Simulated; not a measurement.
**C$_{12}$O: single-point calculation (part 1 of 3)**

The run: single-point calculation of C$_{12}$O (slab, 13 atoms in the cell). Method and program: DFT PBE+D3(BJ), scalar-relativistic, plane waves, PAW, PAW set soft_1, spin-polarised.

The structure derives from an entry of the Crystallography Open Database. Figures and captions count atoms from 1; the log counts them from 0 in places.

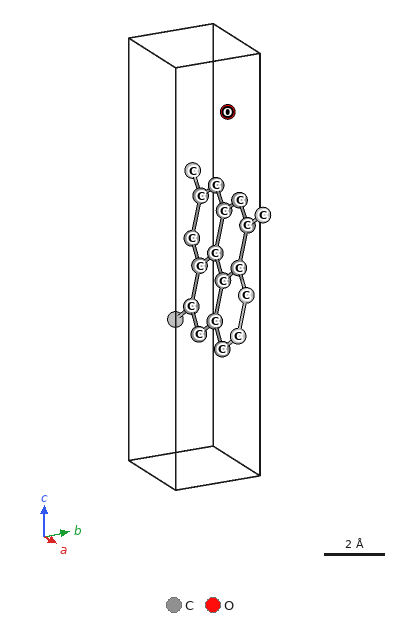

The input geometry (ball-and-stick view of the cell of the calculation, with the vacuum cut short, seen slightly off an axis; neighbours outside the cell are drawn fainter).

**The input**
```yaml
crystal:
  lattice:
    - [4.9299148964, 0.0, 0.0]
    - [-1.2324787241, 3.4327787665, 0.0]
    - [0.0, 0.0, 22.2276618982]
  atoms:
    - { symbol: C, position: [0.4018120012, 0.6072480046, 0.1799559494] }
    - { symbol: C, position: [0.9018120012, 0.6072480046, 0.1799559494] }
    - { symbol: C, position: [0.1626401231, 0.6505604925, 0.2112622619] }
    - { symbol: C, position: [0.6626401231, 0.6505604925, 0.2112622619] }
    - { symbol: C, position: [0.1840380633, 0.7361522531, 0.2739086974] }
    - { symbol: C, position: [0.6840380633, 0.7361522531, 0.2739086974] }
    - { symbol: C, position: [0.4447372308, 0.7789332797, 0.3044210737] }
    - { symbol: C, position: [0.9447372308, 0.7789332797, 0.3044210737] }
    - { symbol: C, position: [0.4674579631, 0.869788679, 0.3699089535] }
    - { symbol: C, position: [0.9674579631, 0.869788679, 0.3699089535] }
    - { symbol: C, position: [0.2271533084, 0.9085390169, 0.3971475695] }
    - { symbol: C, position: [0.7271533084, 0.9085390169, 0.3971475695] }
    - { symbol: O, position: [0.4771533084, 0.9085390169, 0.5231167341], spin: 2.0 }
basis:
  ecutwfc: 420
kpoints:
  mp_grid: { grid: [6, 8, 1] }
hamiltonian:
  xc: pbe
  pseudopotentials: { kind: paw, paw: { folder: soft_1 } }
  dispersion: d3bj
scf:
  occupations: { method: gaussian, width: 0.05 }
output:
  forces: true
  eigenvalues: true
  populations: true
  write_density: true
  write_potential: true
  elf: true
  volumetric_format: npy
magnetization:
  spin_polarized: true
efield:
  axis: 3
  dipole_correction: true
  ramp_width: 0.04
```

Run as:
```bash
dft run input.yaml --threads 2 --pin off --max-ram 6144MiB --backend cpu --events-out ev --progress --plain --runs-dir out
```

**What the program printed**
```
Engine: dft, x86_64-unknown-linux-gnu
Pseudopotentials: kind: paw
Pseudopotential: C, paw, valence charge 4, recommended cutoff 420 eV (normal), [file]
Pseudopotential: O, paw, valence charge 6, recommended cutoff 420 eV (normal), [file]
Functional definition: PBE
  parameter kappa = 0.804
  parameter beta = 0.06672455060314922
  exchange = pbe_x(kappa = kappa, mu = beta*pi^2/3)
  correlation = pbe_c(beta = beta)
Crystal: 13 atoms, lattice volume = 376.166 Å³
Basis set: ecut = 420 eV, 7351 PW (Γ), exchange–correlation on 72×50×300 points (8 copies of the dense FFT grid, shifted against one another)
Bands: 41, of which v1, the nominal top of the filled ones, is band 27 counted from 1 (26 counted from 0)
Symmetry: 1 space group operations
k-points: 26 of 48 (time reversal used)
Non-local potential: C, projectors of the file, l = 0: 2, l = 1: 2, l = 2: 1
Non-local potential: O, projectors of the file, l = 0: 2, l = 1: 2, l = 2: 1
PAW form: soft (Blöchl's): semilocal exchange-correlation on the pseudo side does not see the compensation charge
PAW one-centre angular grid: C, 110 points (default); XC on 64 Gauss nodes
PAW one-centre angular grid: O, 110 points (default); XC on 64 Gauss nodes
Starting moments: Σ|m| = 2 μB on 1 of 13 sites
Initial wavefunctions: pseudopotential atomic-orbital guess
Functional: x = pbe(κ = 0.804, μ = 0.2195149727645171), c = pbe(β = 0.06672455060314922)
```

Cost: the PBE+D3(BJ) single point behind this (13 atoms in its input) took 99 s of wall time on 2 threads of Intel Xeon Platinum 8488C (Sapphire Rapids), with a peak memory of 0.96 GiB. The host was shared, so the time is rough. The program was a development build.
